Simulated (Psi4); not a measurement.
# C2H4O (oxirane) at HF/DZP (density fitting, Cartesian functions)

Wanted: a geometry optimisation of C2H4O (oxirane). 

The results are computed with Psi4 1.11.

1 further run of the same task is left out (set aside as unsound or not needed).

**What was measured.**

From NIST CCCBDB, for the gas: dipole moment 1.89 D.

How close the calculation comes is told below.

### Step 1. Starting point

C2H4O: 7 atoms, total charge 0, spin state singlet. As SMILES, `C1CO1`. All atoms were displaced at random from a relaxed shape. The run starts from this shape.

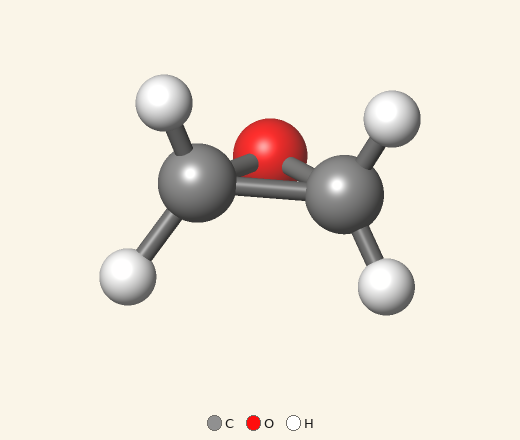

The structure, seen from a chosen angle (carbon grey, oxygen red, hydrogen white).

### Step 2. A structure relaxation at HF/DZP (density fitting, Cartesian functions)

Contents of job.inp:

```
memory 1600 MB

molecule {
  0 1
  C     -0.598842    -0.310156    -0.248633
  C      0.676770     0.236458     0.442272
  O     -0.422203     1.054890     0.040342
  H     -0.629519    -0.552615    -1.462934
  H     -1.267292    -0.738940     0.376387
  H      0.687138     0.178506     1.445777
  H      1.602736     0.217201    -0.093522
  symmetry c1
}

set basis DZP
set reference rhf
set geom_maxiter 60
set g_convergence gau_tight

optimize('scf')
```

On the command line:

```
psi4 -n 1 job.inp job.out
```

job.out:

```text
Psi4 1.11 release

gradient() will perform analytic gradient computation.

   => Loading Basis Set <=

    Name: DZP
    Role: ORBITAL
    Keyword: BASIS

         ---------------------------------------------------------
                                   SCF
                              RHF Reference
                        1 Threads,   1525 MiB Core
         ---------------------------------------------------------

  ==> Geometry <==

    Molecular point group: c1
    Full point group: C1

    Geometry (in Angstrom), charge = 0, multiplicity = 1:

       Center              X                  Y                   Z               Mass
    ------------   -----------------  -----------------  -----------------  -----------------
         C           -0.475692048603    -0.652807339202    -0.322151062766    12.000000000000
         C            0.799919951397    -0.106193339202     0.368753937234    12.000000000000
         O           -0.299053048603     0.712238660798    -0.033176062766    15.994914619570
         H           -0.506369048603    -0.895266339202    -1.536452062766     1.007825032230
         H           -1.144142048603    -1.081591339202     0.302868937234     1.007825032230
         H            0.810287951397    -0.164145339202     1.372258937234     1.007825032230
         H            1.725885951397    -0.125450339202    -0.167040062766     1.007825032230

  Running in c1 symmetry.

  Rotational constants: A =      0.90393  B =      0.68579  C =      0.46476 [cm^-1]
  Rotational constants: A =  27099.16703  B =  20559.59550  C =  13933.20222 [MHz]
  Nuclear repulsion =   74.966919466138222

  Charge       = 0
  Multiplicity = 1
  Electrons    = 24
  Nalpha       = 12
  Nbeta        = 12

  ==> Algorithm <==

  SCF Algorithm Type is DF.
  DIIS enabled.
  MOM disabled.
  Fractional occupation disabled.
  Guess Type is SAD.
  Energy threshold   = 1.00e-08
  Density threshold  = 1.00e-08
  Integral threshold = 1.00e-12

  ==> Primary Basis <==

  Basis Set: DZP
    Blend: DZP
    Number of shells: 33
    Number of basis functions: 68
    Number of Cartesian functions: 68
    Spherical Harmonics?: false
    Max angular momentum: 2

   => Loading Basis Set <=

    Name: (DZP AUX)
    Role: JKFIT
    Keyword: DF_BASIS_SCF

  ==> Integral Setup <==

  DFHelper Memory: AOs need 0.015 GiB; user supplied 1.118 GiB.
  SCF_SUBTYPE=INCORE selected. In-core MEM_DF algorithm will be used.
  Using in-core AOs.

  ==> MemDFJK: Density-Fitted J/K Matrices <==

    J tasked:                   Yes
    K tasked:                   Yes
    wK tasked:                   No
    Memory [MiB]:              1144
    Algorithm:                 Core
    Schwarz Cutoff:           1E-12
    Mask sparsity (%):       0.0000
    Fitting Condition:        1E-10

   => Auxiliary Basis Set <=

  Basis Set: (DZP AUX)
    Blend: DEF2-UNIVERSAL-JKFIT
    Number of shells: 99
    Number of basis functions: 351
    Number of Cartesian functions: 351
    Spherical Harmonics?: false
    Max angular momentum: 4

  Minimum eigenvalue in the overlap matrix is 5.7922560396E-03.
  Reciprocal condition number of the overlap matrix is 8.1428718826E-04.
    Using symmetric orthogonalization.

  ==> Pre-Iterations <==

  SCF Guess: Superposition of Atomic Densities via on-the-fly atomic UHF (no occupation information).

   -------------------------
    Irrep   Nso     Nmo
   -------------------------
     A         68      68
   -------------------------
    Total      68      68
   -------------------------

  ==> Iterations <==

                           Total Energy        Delta E     RMS |[F,P]|

   @DF-RHF iter SAD:  -152.28044681658884   -1.52280e+02   0.00000e+00
   @DF-RHF iter   1:  -152.82189007761610   -5.41443e-01   4.47986e-03 ADIIS/DIIS
   @DF-RHF iter   2:  -152.86014244644517   -3.82524e-02   2.69643e-03 ADIIS/DIIS
   @DF-RHF iter   3:  -152.87249929772833   -1.23569e-02   5.27396e-04 ADIIS/DIIS
   @DF-RHF iter   4:  -152.87325207055159   -7.52773e-04   9.00139e-05 DIIS
   @DF-RHF iter   5:  -152.87328217666865   -3.01061e-05   2.75557e-05 DIIS
   @DF-RHF iter   6:  -152.87328513983448   -2.96317e-06   6.84083e-06 DIIS
   @DF-RHF iter   7:  -152.87328545311914   -3.13285e-07   1.52961e-06 DIIS
   @DF-RHF iter   8:  -152.87328547041034   -1.72912e-08   3.82094e-07 DIIS
   @DF-RHF iter   9:  -152.87328547150568   -1.09534e-09   1.55567e-07 DIIS
   @DF-RHF iter  10:  -152.87328547163281   -1.27130e-10   4.78215e-08 DIIS
   @DF-RHF iter  11:  -152.87328547164697   -1.41540e-11   1.20308e-08 DIIS
   @DF-RHF iter  12:  -152.87328547164782   -8.52651e-13   3.72106e-09 DIIS
  Energy and wave function converged.

  ==> Post-Iterations <==

    Orbital Energies [Eh]
    ---------------------

    Doubly Occupied:

       1A    -20.564196     2A    -11.300540     3A    -11.287960
       4A     -1.412384     5A     -0.920096     6A     -0.873356
       7A     -0.709286     8A     -0.649971     9A     -0.561348
      10A     -0.550950    11A     -0.445941    12A     -0.423041

    Virtual:

      13A      0.209517    14A      0.236758    15A      0.268908
      16A      0.274249    17A      0.354628    18A      0.403926
      19A      0.413664    20A      0.436490    21A      0.467402
[... 15 lines of this table left out ...]
      67A     27.691735    68A     45.467193

    Final Occupation by Irrep:
              A
    DOCC [    12 ]
    NA   [    12 ]
    NB   [    12 ]

  @DF-RHF Final Energy:  -152.87328547164782

   => Energetics <=

[... 18 lines left out ...]
 Dipole X            :         -0.4990620            0.8288449            0.3297829
[... 231 lines left out ...]
   @DF-RHF iter   0:  -152.95656282262587   -1.52957e+02   4.72165e-03
[... 7 lines left out ...]
   @DF-RHF iter   8:  -152.90333201476881   -2.99460e-09   2.32394e-07 DIIS
[... 18 lines left out ...]
    One-Electron Energy =                -358.3340523924324543
[... 115 lines left out ...]
	   Step    Total Energy     Delta E     Max Force     RMS Force      Max Disp      RMS Disp
[... 85 lines left out ...]
   @DF-RHF iter   5:  -152.90485008477992   -4.04946e-07   2.66680e-06 DIIS
[... 15 lines left out ...]
  @DF-RHF Final Energy:  -152.90485013507330
[... 113 lines left out ...]
	                                 ==> Convergence Check <==
[... 90 lines left out ...]
   @DF-RHF iter   3:  -152.90514450823304   -1.88299e-06   1.00223e-05 DIIS
[... 10 lines left out ...]
    Final Occupation by Irrep:
[... 29 lines left out ...]
 Dipole Z            :         -0.1035612            0.1650888            0.0615277
[... 179 lines left out ...]
   @DF-RHF iter   2:  -152.90515894554298   -1.11069e-06   9.22343e-06 DIIS
[... 10 lines left out ...]
    Final Occupation by Irrep:
[... 29 lines left out ...]
 Dipole Z            :         -0.1018610            0.1622693            0.0604083
[... 179 lines left out ...]
   @DF-RHF iter   2:  -152.90515988873966   -1.09872e-07   3.12138e-06 DIIS
[... 15 lines left out ...]
  @DF-RHF Final Energy:  -152.90515991670836
[... 113 lines left out ...]
	                                 ==> Convergence Check <==
[... 90 lines left out ...]
   @DF-RHF iter   3:  -152.90516035259816   -6.10925e-09   4.27265e-07 DIIS
[... 18 lines left out ...]
    One-Electron Energy =                -358.6912627867060337
[... 115 lines left out ...]
	   Step    Total Energy     Delta E     Max Force     RMS Force      Max Disp      RMS Disp
[... 85 lines left out ...]
   @DF-RHF iter   5:  -152.90516036681322   -1.35572e-11   1.65784e-08 DIIS
[... 18 lines left out ...]
    Total Energy =                       -152.9051603668152097
[... 192 lines left out ...]
                           Total Energy        Delta E     RMS |[F,P]|
[... 8 lines left out ...]
  Energy and wave function converged.
[... 32 lines left out ...]
 Dipole Y            :          1.3811965           -2.2090483           -0.8278518
[... 179 lines left out ...]
   @DF-RHF iter   1:  -152.90516037073431    2.36721e-05   2.87635e-07 DIIS
[... 18 lines left out ...]
    Nuclear Repulsion Energy =             76.1717190523328327
[... 117 lines left out ...]
	Measures of convergence in internal coordinates in au.
[... 89 lines left out ...]
   @DF-RHF iter   4:  -152.90516037080386   -1.98952e-13   2.90103e-09 DIIS
[... 32 lines left out ...]
 Dipole X            :         -0.5080121            0.8125204            0.3045083
[... 179 lines left out ...]
   @DF-RHF iter   0:  -152.90516103865454   -1.52905e+02   3.78395e-07
[... 18 lines left out ...]
    One-Electron Energy =                -358.6907244607346001
[... 115 lines left out ...]
	   Step    Total Energy     Delta E     Max Force     RMS Force      Max Disp      RMS Disp
[... 85 lines left out ...]
  Energy and wave function converged.
[... 32 lines left out ...]
 Dipole Y            :          1.3811432           -2.2090004           -0.8278572
[... 179 lines left out ...]
   @DF-RHF iter   1:  -152.90516037006759   -4.54546e-06   6.96822e-08 DIIS
[... 18 lines left out ...]
    One-Electron Energy =                -358.6906946958226854
[... 115 lines left out ...]
	   Step    Total Energy     Delta E     Max Force     RMS Force      Max Disp      RMS Disp
[... 85 lines left out ...]
  Energy and wave function converged.
[... 32 lines left out ...]
 Dipole Y            :          1.3811447           -2.2090022           -0.8278574
[... 179 lines left out ...]
   @DF-RHF iter   1:  -152.90516037172952   -4.67612e-06   6.78136e-08 DIIS
[... 18 lines left out ...]
    One-Electron Energy =                -358.6906014404356711
[... 115 lines left out ...]
	   Step    Total Energy     Delta E     Max Force     RMS Force      Max Disp      RMS Disp
[... 85 lines left out ...]
  Energy and wave function converged.
[... 21 lines left out ...]
    Final Occupation by Irrep:
              A
    DOCC [    12 ]
    NA   [    12 ]
    NB   [    12 ]

  @DF-RHF Final Energy:  -152.90516037026350

   => Energetics <=

    Nuclear Repulsion Energy =             76.1714330403273152
    One-Electron Energy =                -358.6906793720202131
    Two-Electron Energy =                 129.6140859614293959
    Total Energy =                       -152.9051603702635020

Computation Completed

Properties will be evaluated at   0.000000,   0.000000,   0.000000 [a0]

Properties computed using the SCF density matrix

 Multipole Moments:

 ------------------------------------------------------------------------------------
     Multipole            Electronic (a.u.)      Nuclear  (a.u.)        Total (a.u.)
 ------------------------------------------------------------------------------------

 L = 1.  Multiply by 2.5417464519 to convert [e a0] to [Debye]
 Dipole X            :         -0.5080131            0.8125210            0.3045079
 Dipole Y            :          1.3811453           -2.2090030           -0.8278578
 Dipole Z            :         -0.1015508            0.1624212            0.0608704
 Magnitude           :                                                    0.8841825

 ------------------------------------------------------------------------------------

	total time  =          0 seconds =       0.00 minutes

         ------------------------------------------------------------
                                   SCF GRAD
         ------------------------------------------------------------

  ==> Geometry <==

    Molecular point group: c1
    Full point group: C1

    Geometry (in Angstrom), charge = 0, multiplicity = 1:

       Center              X                  Y                   Z               Mass
    ------------   -----------------  -----------------  -----------------  -----------------
         C           -0.458987639278    -0.635534657947    -0.301554473544    12.000000000000
         C            0.745674634029    -0.143865506837     0.358863836659    12.000000000000
         O           -0.269781799205     0.733444100608    -0.053929740410    15.994914619570
         H           -0.418636632906    -0.925500853970    -1.339297338345     1.007825032230
         H           -1.233852649030    -1.106125111528     0.282185740933     1.007825032230
         H            0.852689678292    -0.254559131529     1.426064892541     1.007825032230
         H            1.667899600380    -0.073920788413    -0.195421947586     1.007825032230

  Nuclear repulsion =   76.171433040327315

   => Auxiliary Basis Set <=

  Basis Set: (DZP AUX)
    Blend: DEF2-UNIVERSAL-JKFIT
    Number of shells: 99
    Number of basis functions: 351
    Number of Cartesian functions: 351
    Spherical Harmonics?: false
    Max angular momentum: 4

  -Total Gradient:
     Atom            X                  Y                   Z
    ------   -----------------  -----------------  -----------------
       1        0.000001673812    -0.000001910045    -0.000000250031
       2        0.000001683995     0.000002343440     0.000000428053
       3       -0.000002301982     0.000000066553    -0.000001044253
       4       -0.000000279777     0.000000803278     0.000000063747
       5       -0.000002125113     0.000000693601     0.000000462079
       6        0.000000097747    -0.000001515904     0.000000993333
       7        0.000001251317    -0.000000480924    -0.000000652929

	total time  =          0 seconds =       0.00 minutes

    			-----------------------------------------

    			 OPTKING 3.0: for geometry optimizations

    			        with contributions from

    			-----------------------------------------

	                            ===> Fragment 1 <==

	 Z (Atomic Numbers)          Masses                          Geom
	       6.000000            12.000000         -0.86736093 -1.20098645 -0.56985537
	       6.000000            12.000000          1.40912084 -0.27186641  0.67815437
	       8.000000            15.994915         -0.50981371  1.38600848 -0.10191244
	       1.000000             1.007825         -0.79110858 -1.74894314 -2.53090517
	       1.000000             1.007825         -2.33164359 -2.09027352  0.53325377
	       1.000000             1.007825          1.61134996 -0.48104704  2.69487208
	       1.000000             1.007825          3.15187345 -0.13969005 -0.36929396

	 - Coordinate -           - BOHR/RAD -       - ANG/DEG -
	 R(1,2)           =         2.757383           1.459144
	 R(1,3)           =         2.653178           1.404001
	 R(1,4)           =         2.037594           1.078248
[... 28 lines of this table left out ...]
	 D(5,1,2,7)       =         2.680699         153.592723

	        --- Internal Coordinate Step in ANG or DEG, aJ/ANG or AJ/DEG ---
	-------------------------------------------------------------------------------
	           Coordinate      Previous         Force          Change          New
	           ----------      --------        ------          ------        ------
	               R(1,2)       1.45914       -0.00001       -0.00000       1.45914
	               R(1,3)       1.40400        0.00000        0.00000       1.40400
	               R(1,4)       1.07825        0.00000        0.00000       1.07825
[... 28 lines of this table left out ...]
	           D(5,1,2,7)     153.59272       -0.00000       -0.00135     153.59137
	-------------------------------------------------------------------------------

	                                 ==> Convergence Check <==

	Measures of convergence in internal coordinates in au.

	Criteria marked as inactive (o), active & met (*), and active & unmet ( ).

	----------------------------------------------------------------------------------------------
	   Step    Total Energy     Delta E     Max Force     RMS Force      Max Disp      RMS Disp
	----------------------------------------------------------------------------------------------
	  Convergence Criteria              o    1.50e-05 *    1.00e-05 *    6.00e-05 *    4.00e-05 *
	----------------------------------------------------------------------------------------------
	    45    -152.90516037    1.49e-09 o    1.86e-06 *    7.53e-07 *    5.90e-05 *    1.72e-05 *  ~
	----------------------------------------------------------------------------------------------

Next Geometry in Ang
	Fragment 1 (Ang)

	    C  -0.4589941240  -0.6355266925  -0.3015584096
	    C   0.7456703856  -0.1438747749   0.3588628310
	    O  -0.2697731193   0.7334489604  -0.0539247528
	    H  -0.4186378515  -0.9254986648  -1.3393001236
	    H  -1.2338409109  -1.1061365212   0.2821872136
	    H   0.8526864090  -0.2545465336   1.4260647848
	    H   1.6678944035  -0.0739277230  -0.1954205732

    Final optimized geometry and variables:
    Molecular point group: c1
    Full point group: C1

    Geometry (in Angstrom), charge = 0, multiplicity = 1:

    C           -0.458987639278    -0.635534657947    -0.301554473544
    C            0.745674634029    -0.143865506837     0.358863836659
    O           -0.269781799205     0.733444100608    -0.053929740410
    H           -0.418636632906    -0.925500853970    -1.339297338345
    H           -1.233852649030    -1.106125111528     0.282185740933
    H            0.852689678292    -0.254559131529     1.426064892541
    H            1.667899600380    -0.073920788413    -0.195421947586

    Psi4 run time: 0:00:25.31

[set-up sections that repeat, and orbital energies of the middle runs, are left out above]
```

The script printed:

```text
Optimizer: Optimization complete!
```

Run time: 26 s. Hardware: 1 thread of Intel Xeon Platinum 8488C (Sapphire Rapids), shared host; peak memory 0.23 GiB.

Steps, from the record of the run:

```
step  energy from the first frame kept (eV)  largest force (eV/Å)
   0                                 0.0000                5.7839
   2                                -0.8589                0.3186
   4                                -0.8673                0.0255
   6                                -0.8674                0.0048
   8                                -0.8674                0.0011
  10                                -0.8674                0.0005
  12                                -0.8674                0.0004
  14                                -0.8674                0.0003
  16                                -0.8674                0.0003
  18                                -0.8674                0.0003
  20                                -0.8674                0.0003
  22                                -0.8674                0.0003
  24                                -0.8674                0.0002
  26                                -0.8674                0.0002
  28                                -0.8674                0.0002
  30                                -0.8674                0.0002
  32                                -0.8674                0.0002
  34                                -0.8674                0.0002
  36                                -0.8674                0.0002
  38                                -0.8674                0.0002
  40                                -0.8674                0.0002
  42                                -0.8674                0.0002
  44                                -0.8674                0.0002
```

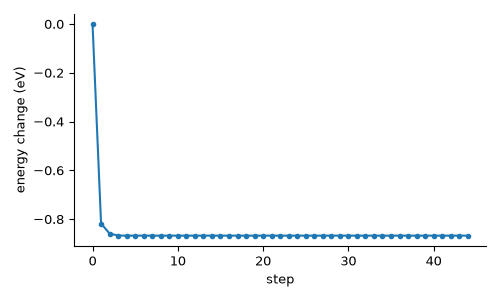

Energy along the run.

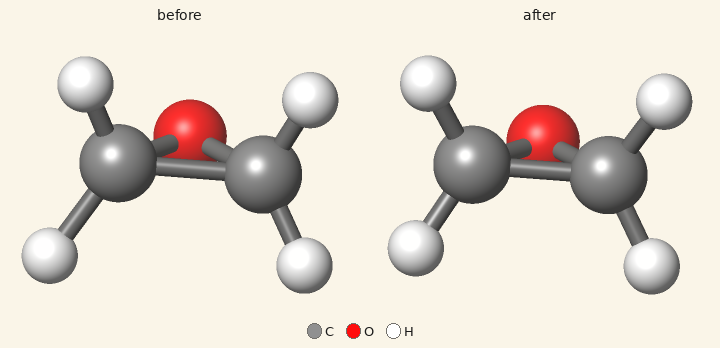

Before and after, at one scale.

After the run. Bond lengths: C1–C2 1.459 Å, C1–O3 1.404 Å, C2–O3 1.404 Å, C1–H4 1.078 Å, C1–H5 1.078 Å, C2–H6 1.078 Å, C2–H7 1.078 Å. Some angles: C1–C2–O3 58.7°, C2–C1–O3 58.7°, C1–O3–C2 62.6°, C1–C2–H6 119.7°, C1–C2–H7 119.7°, O3–C2–H6 115.3°, O3–C2–H7 115.3°, C2–C1–H4 119.7°, C2–C1–H5 119.7°, O3–C1–H4 115.3°.

### Step 3. Outcome

Level: HF/DZP (density fitting, Cartesian functions).

| quantity | value |
| --- | --- |
| total energy at the end | -152.90516 Eh |
| dipole moment | 2.25 D |
| HOMO energy | -12.16 eV |
| LUMO energy | 6.22 eV |
| HOMO–LUMO gap | 18.38 eV |

What this shows: At the final geometry: Bond lengths: C1–C2 1.459 Å, C1–O3 1.404 Å, C2–O3 1.404 Å, C1–H4 1.078 Å, C1–H5 1.078 Å, C2–H6 1.078 Å, C2–H7 1.078 Å. Some angles: C1–C2–O3 58.7°, C2–C1–O3 58.7°, C1–O3–C2 62.6°, C1–C2–H6 119.7°, C1–C2–H7 119.7°, O3–C2–H6 115.3°, O3–C2–H7 115.3°, C2–C1–H4 119.7°, C2–C1–H5 119.7°, O3–C1–H4 115.3°. The optimisation took 45 steps and changed the energy by -0.867 eV. Experiment gives 1.89 D for the dipole moment (NIST CCCBDB), so the computed value is 0.36 D (19 %) too high.
